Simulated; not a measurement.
# V_F-Lu_Mg in MgF2 (P4_2/mnm), charge +1, part 2 of 2

Wanted: the geometry of V_F-Lu_Mg at charge +1 in MgF2 (P4_2/mnm), and the states that it brings. We take a cell of 72 host atoms with 1 site emptied and Lu put on another atom's site.

Plane-wave PAW DFT, PBEsol; relaxation and single points of a defect supercell at fixed charge in a uniform background.

So far: Starting point; Relaxation, PBEsol.

## 2. Relaxation, PBEsol (continued)

Level of this step: plane-wave PAW DFT, PBEsol; relaxation of all atoms of a defect supercell at fixed charge in a uniform background; PAW set soft_1.

The steps of the relaxation:

```
step  energy less that of the first step (eV)  largest force component (eV/Å)
   1                                   0.0000                          2.1012
   2                                  -1.0084                          0.7038
   3                                  -1.4743                          0.2303
   4                                  -1.4735                          0.4078
   5                                  -1.4941                          0.0709
   6                                  -1.4982                          0.0057
   7                                  -1.4982                          0.0057
```

Relaxation step 4 was tried and not accepted.

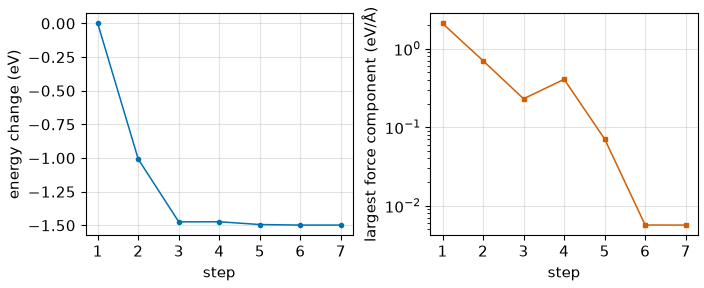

Energy and largest force along the relaxation.

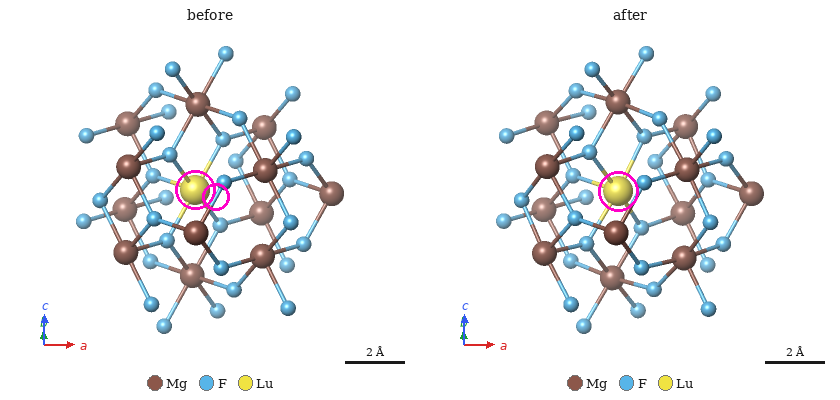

Before and after: the atoms that start within 5 Å of the centre. Lu25, which moves most, is ringed if it is among them. A ring with no atom in it marks the empty centre.

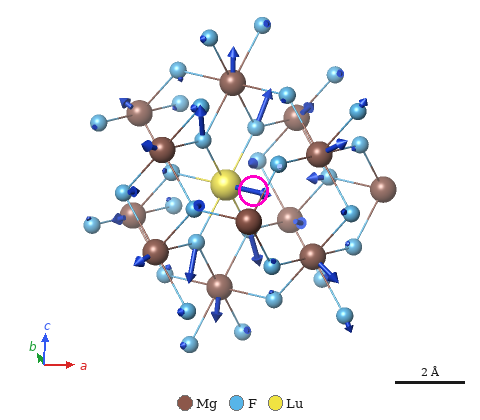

Displacements in the relaxation from the typed sites near the centre, exaggerated, the mean shift taken out; the longest in the cell stands for 0.14 Å. A ring marks the centre wherever it is empty.

The atoms that moved most (Å, from the sites as typed, ahead of the random displacement, the mean shift of all atoms taken out):

```
atom      dx      dy      dz  length
Lu25   0.099  -0.101   0.000   0.141
 F28  -0.019  -0.038  -0.105   0.114
 F34  -0.020  -0.037   0.105   0.113
 F32   0.037   0.020   0.104   0.112
 F27   0.038   0.019  -0.104   0.112
Mg61   0.056  -0.056  -0.048   0.093
Mg67   0.056  -0.056   0.048   0.092
Mg30  -0.003   0.004   0.084   0.085
```

The largest force component ends at 0.0057 eV/Å, within the tolerance of 0.02 eV/Å. The energy fell by 1.50 eV, counted from the randomly displaced start.

Neighbours of the ideal centre at the end:

```
atom  distance (Å)
Lu25         0.860
 F27         2.324
 F32         2.329
 F28         2.329
 F34         2.333
Mg61         2.838
Mg67         2.841
 F29         3.006
```

## 3. Single point on the relaxed structure

The relaxed structure is kept and the sampling changed to a 2×2×2 shifted mesh. This run also reports how far each state near the gap is spread, and the spin density at the nuclei.

The sampling is now a 2×2×2 shifted mesh.

Contents of qp1_M1.point/input.yaml:

```yaml
crystal:
  checkpoint: "../qp1_M1.relax.run"
  host: checkpoint
total_charge: 1
basis:
  ecutwfc: 420
  xc_grid: 2
hamiltonian:
  xc: pbesol
  pseudopotentials: { kind: paw, paw: { folder: soft_1 }, xc_functional: pbe }
kpoints:
  mp_grid: { grid: [2, 2, 2], shift: [0.5, 0.5, 0.5] }
magnetization:
  spin_polarized: true
  initial_magnetization: 1
  spin_locking: { lock_magnetization: hard }
scf:
  occupations: { method: fermi_dirac, width: 0.01 }
  max_iter: 80
output:
  forces: true
  eigenvalues: true
  charged_corrections:
    epsilon: [2.03, 2.03, 2.06]
    static_epsilon: [5.73, 5.73, 4.84]
    defect_position: [0.325866, 0.674134, 0.5]
  eigenstates: { localisation: true }
  populations: true
  efg: {}
checkpoint:
  read: "../qp1_M1.relax.run"
  write: "../qp1_M1.point.run"
  compress: false
  write_wavefunctions: false
  write_every: 100000
```

Started as:

```
dft run input.yaml --threads 4 --pin off --max-ram 15073MiB --backend cpu --events-out ev --progress --plain --runs-dir out
```

Numbers of over 12 decimals in the logs are rounded to 6 here.

The program printed:

```text
[...]
crystal.checkpoint: the structure is that of <dir>, a `relax` run, at its step 7: its result, under pbesol at a charge of 1 e; 71 atoms read, 0 with a starting moment; crystal.structure_sha256 for this input is
Lu: projections on atomic orbitals take those of the free atom [Kr 4d10] 4f14 5s2 5p6 5d1 6s2, of charge +0.00 (hamiltonian.pseudopotentials.projection_atoms); the dataset's partial waves leave at most 4.6e-5 of an orbital's norm unspanned inside its sphere
Lu: output.efg is read without spin–orbit coupling, which moves field gradients at and beside such atoms by some per cent and up to a factor of two; PAW files take it under magnetization.noncollinear and magnetization.spin_orbit
[...]
Crystal: 71 atoms, lattice volume = 791.292 Å³
Basis set: ecut = 420 eV, 15483 PW (Γ), exchange–correlation on 128×128×128 points (8 copies of the dense FFT grid, shifted against one another)
Bands: 363, of which v1, the nominal top of the filled ones, is band 292 counted from 1 (291 counted from 0)
Symmetry: 1 space group operations
[...]
k-points: 4 of 8 (time reversal used)
[...]
Starting moments: Σ|m| = 1 μB on 71 of 71 sites; this step starts from the density that it was given
[...]
SCF iter   5: F=-96334.198138 eV  HF=-96334.198138 eV  |F-HF|=5.36e-9  |Δ(HF+E_count)|=   4.85e-9  Δρ=2.67e-7 (↑2.67e-7 ↓2.61e-7)  dr2=1.51e-9  dr2_m=5.04e-11  M=1.000 μB ∫|m|=1.022 μB  ethr=2.05e-12  ⟨swp⟩=3.5  Hψ=7866  notcnv=0
SCF 1 converged in 5 iterations: F = -96334.198138 eV  dr2 = 1.51e-9
[...]
SCF converged after 5 iterations
Magnetization: 1.0000 μB (292.0000 up, 291.0000 down)
Absolute magnetization: 1.0174 μB (∫|ρ↑−ρ↓|, with the PAW one-centre terms)
[...]
Per-site moments (μB) at R_I (Å): [(0.000244682, 0.819974), (2.1801445432888464e-5, 0.818871), (0.00025807, 0.819953), [... 68 left out ...]
Free energy (F): -96334.198138 eV
[...]
Internal energy: -96334.198138 eV  (E = F + TS)
E sigma→0 (E₀):  -96334.198138 eV
Fermi energy:    7.802987 (↑ 8.398205, ↓ 5.514693) eV
[...]
--- Forces (eV/Å), atoms counted from 1 ---
  atom   1  Mg     0.00022119    -0.00006806     0.00058318
  atom   2  Mg     0.00226308    -0.00251235    -0.00037516
  [... 19 atoms left out ...]
  atom  22  F      0.00016489    -0.00132676    -0.00355233
  [... 2 atoms left out ...]
  atom  25  Lu    -0.00190714     0.00355628     0.00328632
  [... 1 atom left out ...]
  atom  27  F     -0.00195256     0.00475792    -0.00306151
  atom  28  F     -0.00455865     0.00207589    -0.00206184
  atom  29  F     -0.00021271     0.00116124    -0.00098225
  [... 2 atoms left out ...]
  atom  32  F     -0.00201541     0.00286254     0.00162413
  atom  33  F      0.00052533    -0.00104562     0.00215647
  atom  34  F     -0.00326793     0.00224527     0.00229055
  [... 26 atoms left out ...]
  atom  61  Mg     0.00087138    -0.00065227    -0.00258606
  [... 5 atoms left out ...]
  atom  67  Mg     0.00220695    -0.00164727     0.00281548
  [... 4 atoms left out ...]
  max |Σ_I F_I| component: 3.51e-5 eV/Å
--- PAW observables at the nuclei: V_zz in 10²¹ V/m², potentials from the cell's mean, atoms counted from 1 ---
  [... 42 lines on atoms farther from the defect left out ...]
  atom  22  F  V_zz =    -5.541121   η = 0.3082   by run symmetry: allowed
            electrostatic potential = -735.880333 V   contact ρ = 3114.910670 e/Å³   contact ρ_s (e/Å³): all electrons +0.176571, valence +0.194371
  [... 4 lines on atoms farther from the defect left out ...]
  atom  25  Lu V_zz =   -22.600898   η = 0.2530   by run symmetry: allowed
[...]
atom  27  F  V_zz =    -4.215671   η = 0.6206   by run symmetry: allowed
[...]
atom  28  F  V_zz =    -4.212719   η = 0.6235   by run symmetry: allowed
[...]
atom  29  F  V_zz =    -4.810862   η = 0.4773   by run symmetry: allowed
[...]
atom  32  F  V_zz =    -4.217495   η = 0.6196   by run symmetry: allowed
[...]
atom  33  F  V_zz =    -5.540279   η = 0.3087   by run symmetry: allowed
[...]
atom  34  F  V_zz =    -4.213810   η = 0.6224   by run symmetry: allowed
[...]
atom  61  Mg V_zz =    +1.184022   η = 0.1524   by run symmetry: allowed
[...]
atom  67  Mg V_zz =    +1.182018   η = 0.1554   by run symmetry: allowed
[...]
F Makov-Payne    = n/a  (the rows are of the electrons' constant alone; dft place-levels tells what screens the charge)
[...]
--- Band table (eV; the first three rows and the last of 8) ---
[...]
[... further k-points left out ...]
--- Löwdin populations: 71 sites ---
  site symbol       q [e]    m [muB]
     0     Mg      8.3421     0.0004
     1     Mg      8.3423     0.0002
  [... 19 atoms left out ...]
    21      F      7.7683     0.0061
  [... 2 atoms left out ...]
    24     Lu     23.9896     0.4607
  [... 1 atom left out ...]
    26      F      7.5910    -0.0003
    27      F      7.5909    -0.0003
    28      F      7.6184     0.0328
  [... 2 atoms left out ...]
    31      F      7.5911    -0.0003
    32      F      7.7683     0.0061
    33      F      7.5909    -0.0003
  [... 26 atoms left out ...]
    60     Mg      8.4277     0.1103
  [... 5 atoms left out ...]
    66     Mg      8.4279     0.1105
  [... 4 atoms left out ...]
  spilling = 0.004361 (of n_electrons = 583.000000)
```

The job ended after 3 min (4 threads of Arm Neoverse V2, shared host; peak memory 5.4 GiB).

The column dr2 measures how far the density is from self-consistency, as an energy; F and HF (Harris–Foulkes) agree once it is small.

Under PBEsol at a 2×2×2 shifted mesh the largest force component on this structure is 0.01 eV/Å.

States next to the filling edge at the first k-point, on the run's own zero (eigenstates.tsv). The participation number counts the atoms that a state is spread over, of 71; bands count from 0.

```
spin  band  energy (eV)  occupation  participation  largest share on  share
down   285        2.159        1.00           30.1              Lu25   0.08
down   286        2.175        1.00           19.8               F58   0.10
down   287        2.215        1.00           25.2               F40   0.09
down   288        2.225        1.00           26.2               F38   0.07
down   289        2.291        1.00           20.1               F58   0.10
down   290        2.444        1.00           34.6               F56   0.05
down   291        8.583        0.00            8.8              Lu25   0.25
down   292       10.219        0.00           16.9              Lu25   0.22
down   293       10.351        0.00            3.7              Lu25   0.50
down   294       10.470        0.00            2.8              Lu25   0.58
down   295       10.556        0.00            5.0              Lu25   0.44
  up   286        2.174        1.00           19.3               F58   0.10
  up   287        2.213        1.00           27.0               F40   0.08
  up   288        2.223        1.00           24.4               F38   0.08
  up   289        2.289        1.00           19.7               F56   0.10
  up   290        2.442        1.00           34.3               F56   0.05
  up   291        7.018        1.00            6.5              Lu25   0.30
  up   292        9.776        0.00            4.5              Lu25   0.45
  up   293        9.948        0.00            4.3              Lu25   0.47
  up   294       10.244        0.00            9.1              Lu25   0.31
  up   295       10.460        0.00            5.3              Lu25   0.42
  up   296       11.125        0.00           46.6              Lu25   0.07
```

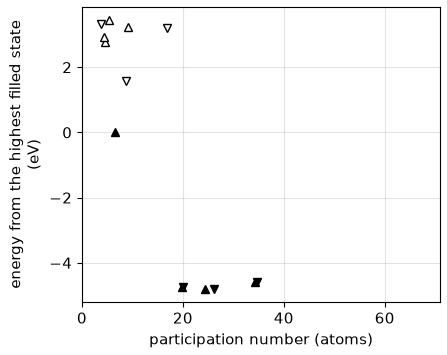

States next to the filling edge at the first k-point: energy against spread. Filled marks are occupied, open marks empty; triangles up and down are the spins.

Under PBEsol at the first k-point of a 2×2×2 shifted mesh, the highest filled state is spin up, spread over 6 of 71 atoms, and the lowest empty one, 1.57 eV above it, is spin down, spread over 9 of 71 atoms.

Valence electrons by atom (Löwdin), nearest atoms first, with the excess over far atoms of the same element, which can also hold differences between inequivalent host sites (the log counts sites from 0):

```
atom  distance from the centre (Å)  electrons  excess
Lu25                          0.86     23.990       -
 F27                          2.32      7.591  -0.184
 F32                          2.33      7.591  -0.183
 F28                          2.33      7.591  -0.184
 F34                          2.33      7.591  -0.184
Mg61                          2.84      8.428   0.086
Mg67                          2.84      8.428   0.086
 F29                          3.01      7.618  -0.156
```

The largest moments in the atoms' spheres: Lu25 0.04, F47 0.01, F29 0.01, Mg67 0.01, Mg61 0.01, F15 0.01 μB.

Isotropic hyperfine couplings from the contact spin densities (Fermi contact term with core polarisation, no dipolar part), the largest:

| atom | isotope | distance from the centre (Å) | contact spin density (e/Å³) | A (MHz) |
| --- | --- | --- | --- | --- |
| Lu25 | 175Lu | 0.86 | 22.1 | 1672.3 |
| F47 | 19F | 3.55 | 0.429 | 267.2 |
| F29 | 19F | 3.01 | 0.350 | 218.3 |
| F15 | 19F | 3.38 | 0.255 | 159.3 |
| F9 | 19F | 3.38 | 0.255 | 159.2 |
| F70 | 19F | 3.38 | 0.255 | 159.0 |
| F64 | 19F | 3.38 | 0.255 | 159.0 |
| F33 | 19F | 3.21 | 0.177 | 110.3 |
| F22 | 19F | 3.21 | 0.177 | 110.1 |
| F27 | 19F | 2.32 | 0.115 | 71.6 |

From the caveats of place-levels on the PBEsol run of this state at a 2×2×2 shifted mesh, each cut to its opening words:

- charge +1 (1 μB): its displacements don't fall off away from the defect: farther atoms stand 0.018 Å off the host's places
- charge +1 (1 μB): flagged: stability check not made

## 4. Summary of results

```json
{"charge": "+1", "total moment": "1.00 μB, locked in the input", "energy gained in the first finished relaxation of this state as set up": "1.50 eV, from the randomly displaced start", "largest displacement from the ideal sites": "0.14 Å", "atoms nearest to the centre": "Lu 0.86, F 2.32, F 2.33, F 2.33, F 2.33, Mg 2.84, Mg 2.84 Å", "correction by place-levels, image charge and alignment (PBEsol)": "0.66 eV", "highest filled state at the first k-point": "spin up, spread over 6 of 71 atoms", "lowest empty state at the first k-point": "1.57 eV above it, spin down, spread over 9 of 71 atoms", "largest contact hyperfine coupling": "1672 MHz (175Lu, Lu25)"}
```

What this shows: At charge +1 the cell relaxes by 1.50 eV from its start (a figure that depends in part on that start) in its first finished relaxation; after the last one (PBEsol) atoms stand up to 0.14 Å from the ideal sites; at the first k-point the highest filled state is spread over 6 of 71 atoms and the lowest empty one lies 1.57 eV above it. place-levels (PBEsol) holds charge +1 at 1 μB, and puts (+2/+1) at 3.91 eV and (+1/0) at 5.19 eV above the valence top, with a gap of 6.89 eV. The energy fell by 1.498 eV from the randomly displaced start; against the sites as typed, Lu25 ends farthest off, by 0.14 Å, once the mean shift is taken out. Against a neutral run at the same places, place-levels reads the difference in charge as narrow (1.52 Å where it is widest against the cell, wide from 1.61 Å); the carrier so read can be that of either run. What this leaves open: PBEsol makes the gap too small and tends to spread out bound carriers; spin–orbit coupling, which can matter with heavy atoms, is left out.

[Logs are printed without paths, hosts, clocks, repeated set-up lines and the standing remarks that a program may print on its own settings, such as how far it seeks lower states.]

[Hosts, paths, dates, database ids (printed as entryN), source tags and the programs' standing remarks are cut or masked in the printed files.]

[A defect's name tells the site on which it was built; relaxed atoms can leave that site.]

[For some hosts the program warned that the k-mesh of the response run may be too coarse for force constants and the static dielectric constant; such warnings are not shown here.]
